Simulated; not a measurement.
# CH5NOZn: a spread of methods and bases, part 2 of 2

Gaussian basis; the settings change from run to run. Earlier steps stand in the parts before.

### Step 7. r2SCAN0/pcseg-2

This run has D4 dispersion, relativity set to none.

File in.yaml:

```yaml
crystal:
  periodic: [false, false, false]
  atoms:
    - {symbol: C, position_ang: [0.284240, 1.917008, 0.137099]}
    - {symbol: O, position_ang: [0.548212, 0.710748, 0.792967]}
    - {symbol: Zn, position_ang: [0.056255, -0.900115, 0.254107]}
    - {symbol: N, position_ang: [-0.326358, -2.637085, -0.079509]}
    - {symbol: H, position_ang: [0.726041, 1.962764, -0.868483]}
    - {symbol: H, position_ang: [0.718460, 2.737570, 0.720006]}
    - {symbol: H, position_ang: [-0.790919, 2.122685, 0.036377]}
    - {symbol: H, position_ang: [0.091110, -3.031151, -0.911583]}
    - {symbol: H, position_ang: [-1.307041, -2.882424, -0.080991]}
basis:
  gaussian: {orbitals: pcseg-2}
hamiltonian: {xc: {name: r2SCAN0}, dispersion: d4, pseudopotentials: {relativity: none}}
output: {forces: true}
```

On the command line:

```console
$ dft run in.yaml --threads 4 --pin off --events-out ev --progress --plain --max-ram 10444MiB
```

The program printed, cut to the lines that bear on the results:

```text
Functional definition: r2SCAN0
  name "r2SCAN0"
  cite "Bursch, Neugebauer, Ehlert & Grimme, J. Chem. Phys. 156, 134105 (2022) doi:10.1063/5.0086040"
  cite "Furness, Kaplan, Ning, Perdew & Sun, J. Phys. Chem. Lett. 11, 8208 (2020) doi:10.1021/acs.jpclett.0c02405"
  cite "Furness, Kaplan, Ning, Perdew & Sun, J. Phys. Chem. Lett. 11, 9248 (2020) doi:10.1021/acs.jpclett.0c03077"
  parent r2scan
[...]
1246 factors; their error is unknown
[...]
mean field -53073.72671584 eV, -1950.4234821431 hartree, gradient 2.0e-5 eV, S^2 0.000000; 0 other end points of the search recorded, 0 dependent functions left out
[...]
reference -53073.72672795 eV, -1950.4234825880 hartree; 28, 28 occupied and 188, 188 virtual orbitals, 1246 factors
Total energy: -53073.76262637 eV, -1950.4248018306 hartree
Atom 0 at     0.284240     1.917008     0.137099 Å, force     0.010636     0.090388     0.001360 eV/Å
Atom 1 at     0.548212     0.710748     0.792967 Å, force    -0.115104    -0.112388    -0.172740 eV/Å
Atom 2 at     0.056255    -0.900115     0.254107 Å, force     0.056142     0.094342     0.075286 eV/Å
Atom 3 at    -0.326358    -2.637085    -0.079509 Å, force    -0.104487     0.050674    -0.182795 eV/Å
Atom 4 at     0.726041     1.962764    -0.868483 Å, force    -0.080053    -0.017480     0.182724 eV/Å
Atom 5 at     0.718460     2.737570     0.720006 Å, force    -0.086986    -0.157846    -0.117868 eV/Å
Atom 6 at    -0.790919     2.122685     0.036377 Å, force     0.193167    -0.045633     0.019085 eV/Å
Atom 7 at     0.091110    -3.031151    -0.911583 Å, force    -0.131976     0.070096     0.213407 eV/Å
Atom 8 at    -1.307041    -2.882424    -0.080991 Å, force     0.258661     0.027847    -0.018459 eV/Å
Dipole moment:    -0.240641    -0.059195    -0.393307 e Å
```

Run time: 1.9 s. Hardware: 4 threads of AMD EPYC 9R45, shared host; peak memory 0.54 GiB.

Largest force 0.261 eV/Å, dipole 2.23 D.

### Step 8. MP2/def2-TZVPD

This run has atoms shaken by 0.03 Å, a grid of angular degree 11, a point charge of -1.00 e beside it, high accuracy.

File in.yaml:

```yaml
crystal:
  periodic: [false, false, false]
  atoms:
    - {symbol: C, position_ang: [0.328080, 1.933738, 0.184201]}
    - {symbol: O, position_ang: [0.508131, 0.710363, 0.728818]}
    - {symbol: Zn, position_ang: [0.089581, -0.912656, 0.279005]}
    - {symbol: N, position_ang: [-0.267089, -2.579376, -0.032116]}
    - {symbol: H, position_ang: [0.747563, 1.949313, -0.898669]}
    - {symbol: H, position_ang: [0.705258, 2.740694, 0.700599]}
    - {symbol: H, position_ang: [-0.821763, 2.118105, 0.050971]}
    - {symbol: H, position_ang: [0.099018, -3.073631, -0.859769]}
    - {symbol: H, position_ang: [-1.327868, -2.870712, -0.085740]}
basis:
  gaussian: {orbitals: def2-TZVPD, final_grid: {core_spheres: 5, valence_spheres: 4, degree: 11}, point_charges: [{charge: -1.00, position_ang: [4.157, -0.829, 0.848]}]}
hamiltonian: {xc: {name: HF}}
correlation: {method: mp2}
accuracy: high
output: {forces: true}
```

Same command.

The program printed, cut to the lines that bear on the results:

```text
Functional definition: HF
  name "HF"
  cite "Fock, Z. Phys. 61, 126 (1930) doi:10.1007/BF01340294"
  parent pbe
[...]
3558 factors; integrals over basis functions are off by at most 6.1e-9 eV
[...]
mean field -53006.24720287 eV, -1947.9436557806 hartree, gradient 2.0e-8 eV, S^2 0.000000; 0 other end points of the search recorded, 0 dependent functions left out
8 core orbitals not correlated: weight in the atoms' cores, before any rotation towards them, 1.000 or more for the frozen orbitals, at most 0.000 for the correlated occupied ones
reference -53006.24720287 eV, -1947.9436557806 hartree; 20, 20 occupied and 182, 182 virtual orbitals, 3558 factors
second order -35.66629977 eV of doubles, -0.00000000 eV of singles
[...]
Total energy: -53041.91350264 eV, -1949.2543681216 hartree
Atom 0 at     0.328080     1.933738     0.184201 Å, force    -3.141884    -1.153903    -4.521697 eV/Å
Atom 1 at     0.508131     0.710363     0.728818 Å, force     0.509945    -0.575809     1.587229 eV/Å
Atom 2 at     0.089581    -0.912656     0.279005 Å, force     0.933310     1.288464     0.024518 eV/Å
Atom 3 at    -0.267089    -2.579376    -0.032116 Å, force    -3.418873    -3.143048    -1.163238 eV/Å
Atom 4 at     0.747563     1.949313    -0.898669 Å, force    -0.467197     0.391409     1.491986 eV/Å
Atom 5 at     0.705258     2.740694     0.700599 Å, force     1.225542     1.623754     1.597481 eV/Å
Atom 6 at    -0.821763     2.118105     0.050971 Å, force     1.625861     0.221334     0.096310 eV/Å
Atom 7 at     0.099018    -3.073631    -0.859769 Å, force     0.216274     0.525746     0.586726 eV/Å
Atom 8 at    -1.327868    -2.870712    -0.085740 Å, force     2.624072     0.906606     0.379967 eV/Å
Dipole moment:     0.068588    -0.187028    -0.246003 e Å
```

Wall time 9 s (4 threads of AMD EPYC 9R45, shared host); peak memory 1.3 GiB.

Largest force 5.626 eV/Å, dipole 1.52 D.

### Step 9. wPBEh/def2-TZVPP

Options: charge +1, multiplicity 2, atoms shaken by 0.15 Å, high accuracy.

File in.yaml:

```yaml
crystal:
  periodic: [false, false, false]
  atoms:
    - {symbol: C, position_ang: [0.336371, 1.890287, 0.272519]}
    - {symbol: O, position_ang: [0.657416, 0.783362, 0.658568]}
    - {symbol: Zn, position_ang: [0.239139, -0.678328, 0.440829]}
    - {symbol: N, position_ang: [-0.340447, -2.558762, -0.161657]}
    - {symbol: H, position_ang: [1.034553, 1.792476, -0.594219]}
    - {symbol: H, position_ang: [0.854336, 2.879889, 1.013023]}
    - {symbol: H, position_ang: [-0.855292, 2.011550, 0.058052]}
    - {symbol: H, position_ang: [0.129068, -2.660712, -0.729086]}
    - {symbol: H, position_ang: [-1.405991, -2.583777, -0.303185]}
basis:
  gaussian: {orbitals: def2-TZVPP}
total_charge: 1
magnetization: {spin_polarized: true, initial_magnetization: 1}
hamiltonian: {xc: {name: wPBEh}}
accuracy: high
output: {forces: true}
```

Same command.

The program printed, cut to the lines that bear on the results:

```text
Functional definition: wPBEh
  name "wPBEh"
  cite "Heyd, Scuseria & Ernzerhof, J. Chem. Phys. 118, 8207 (2003) doi:10.1063/1.1564060"
  cite "Krukau, Vydrov, Izmaylov & Scuseria, J. Chem. Phys. 125, 224106 (2006) doi:10.1063/1.2404663"
  cite "Heyd & Scuseria, J. Chem. Phys. 120, 7274 (2004) doi:10.1063/1.1668634"
  cite "Ernzerhof & Perdew, J. Chem. Phys. 109, 3313 (1998) doi:10.1063/1.476928"
  cite "Perdew, Burke & Ernzerhof, Phys. Rev. Lett. 77, 3865 (1996) doi:10.1103/PhysRevLett.77.3865"
  parent pbe
[...]
4004 factors; integrals over basis functions are off by at most 1.7e-8 eV
113 factors; integrals over basis functions are off by at most 1.3e-9 eV
[...]
mean field -53050.35509065 eV, -1949.5645907593 hartree, gradient 5.8e-8 eV, S^2 0.769363; 3 other end points of the search recorded, 0 dependent functions left out
[...]
reference -53050.35509516 eV, -1949.5645909250 hartree; 28, 27 occupied and 199, 200 virtual orbitals, 4004 factors
Total energy: -53050.35509516 eV, -1949.5645909250 hartree
Atom 0 at     0.336371     1.890287     0.272519 Å, force    -2.139373     8.971480    -2.418002 eV/Å
Atom 1 at     0.657416     0.783362     0.658568 Å, force     3.996495     0.203509     6.385655 eV/Å
Atom 2 at     0.239139    -0.678328     0.440829 Å, force    -3.458457   -12.257934    -1.524411 eV/Å
Atom 3 at    -0.340447    -2.558762    -0.161657 Å, force   -20.511944     8.304813    24.385024 eV/Å
Atom 4 at     1.034553     1.792476    -0.594219 Å, force    -0.591497     2.868072    -1.184676 eV/Å
Atom 5 at     0.854336     2.879889     1.013023 Å, force    -1.488161    -2.470291    -2.032300 eV/Å
Atom 6 at    -0.855292     2.011550     0.058052 Å, force     2.863282     0.498857     0.427652 eV/Å
Atom 7 at     0.129068    -2.660712    -0.729086 Å, force    18.760702    -5.633918   -23.970314 eV/Å
Atom 8 at    -1.405991    -2.583777    -0.303185 Å, force     2.568953    -0.484589    -0.068629 eV/Å
Dipole moment:    -0.189951     0.049141    -0.225266 e Å
```

It took 18 s on 4 threads of AMD EPYC 9R45, shared host; peak memory 1.7 GiB.

Largest force 32.929 eV/Å, ⟨S²⟩ 0.769.

### Step 10. SVWN5/cc-pVDZ

Set apart from the defaults: coordinates scaled by 1.05, finite nuclei, high accuracy.

File in.yaml:

```yaml
crystal:
  periodic: [false, false, false]
  atoms:
    - {symbol: C, position_ang: [0.298452, 2.012859, 0.143954]}
    - {symbol: O, position_ang: [0.575623, 0.746286, 0.832615]}
    - {symbol: Zn, position_ang: [0.059068, -0.945121, 0.266813]}
    - {symbol: N, position_ang: [-0.342676, -2.768940, -0.083484]}
    - {symbol: H, position_ang: [0.762343, 2.060902, -0.911907]}
    - {symbol: H, position_ang: [0.754383, 2.874449, 0.756006]}
    - {symbol: H, position_ang: [-0.830465, 2.228819, 0.038196]}
    - {symbol: H, position_ang: [0.095665, -3.182708, -0.957162]}
    - {symbol: H, position_ang: [-1.372393, -3.026545, -0.085041]}
basis:
  gaussian: {orbitals: cc-pVDZ, nuclear_model: gaussian}
hamiltonian: {xc: {name: SVWN5}}
accuracy: high
```

Launched as before.

The program printed:

```text
Functional definition: SVWN5
  name "SVWN5"
  cite "Dirac, Proc. Camb. Phil. Soc. 26, 376 (1930) doi:10.1017/S0305004100016108"
  cite "Slater, Phys. Rev. 81, 385 (1951) doi:10.1103/PhysRev.81.385"
  cite "Vosko, Wilk & Nusair, Can. J. Phys. 58, 1200 (1980) doi:10.1139/p80-159"
  exchange = slater_x
  correlation = vwn5_c
2574 factors; integrals over basis functions are off by at most 6.4e-8 eV
mean field evaluation 1: about -52942.2490 eV, gradient 1.0e2 eV
mean field evaluation 2: about -52810.6061 eV, gradient 2.6e2 eV
mean field evaluation 4: about -52957.0817 eV, gradient 4.3e1 eV
mean field evaluation 8: about -52960.5217 eV, gradient 7.2e-1 eV
mean field evaluation 16: about -52960.5196 eV, gradient 1.8e-5 eV
mean field -52960.51959708 eV, -1946.2631972630 hartree, gradient 4.2e-8 eV, S^2 0.000000; 0 other end points of the search recorded, 0 dependent functions left out
reference -52960.51960156 eV, -1946.2631974279 hartree; 28, 28 occupied and 82, 82 virtual orbitals, 2574 factors
Total energy: -52960.51960156 eV, -1946.2631974279 hartree
```

Wall time 2.5 s (4 threads of AMD EPYC 9R45, shared host).

### Step 11. All runs side by side

| level | charge | multiplicity | geometry | functions | energy (eV) | time |
| --- | --- | --- | --- | --- | --- | --- |
| B3LYP5/def2-TZVP | 0 | 3 | relaxed | 171 | -53068.751 | 8.5 s |
| CAM-B3LYP/STO-3G | 0 | 1 | relaxed | 38 | -52447.813 | 4.6 s |
| revPBE/def2-TZVPP | 0 | 1 | shaken | 227 | -53061.723 | 0.8 s |
| B97M-V/def2-TZVPD | 0 | 1 | relaxed, point charge | 210 | -53067.049 | 2.9 s |
| wPBEh/def2-TZVP | 0 | 1 | relaxed | 171 | -53065.941 | 1.2 s |
| r2SCAN0/pcseg-2 | 0 | 1 | relaxed | 216 | -53073.763 | 1.9 s |
| MP2/def2-TZVPD | 0 | 1 | shaken, point charge | 210 | -53041.914 | 9 s |
| wPBEh/def2-TZVPP | 1 | 2 | shaken | 227 | -53050.355 | 18 s |
| SVWN5/cc-pVDZ | 0 | 1 | scaled | 110 | -52960.520 | 2.5 s |

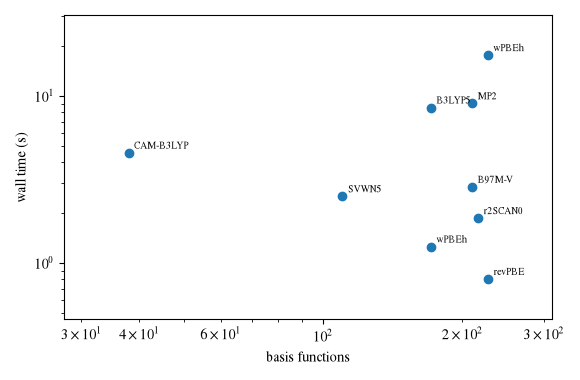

Wall time against the number of basis functions (shared host).

### Step 12. What came out

The summary covers parts 1 to 2.

| quantity | value |
| --- | --- |
| runs | 9 |
| quickest | revPBE/def2-TZVPP, 0.8 s |
| slowest | wPBEh/def2-TZVPP, 18 s |
| spread of total energies, same state and geometry | 625.9 eV |
| dipole, same state and geometry | 1.62 to 2.23 D |

wPBEh/def2-TZVPP took 22 times as long as revPBE/def2-TZVPP. The jobs differ in tasks and options as well as level. Total energies at one charge and spin differ by 626 eV between levels, so only differences within one level mean anything. At the PBE0-D4/def2-TZVP geometry and in the same state, runs without warnings or point charges leave forces up to 7.89 eV/Å (CAM-B3LYP/STO-3G). At that geometry and state the dipole changes by 37 % between the lowest and highest value.
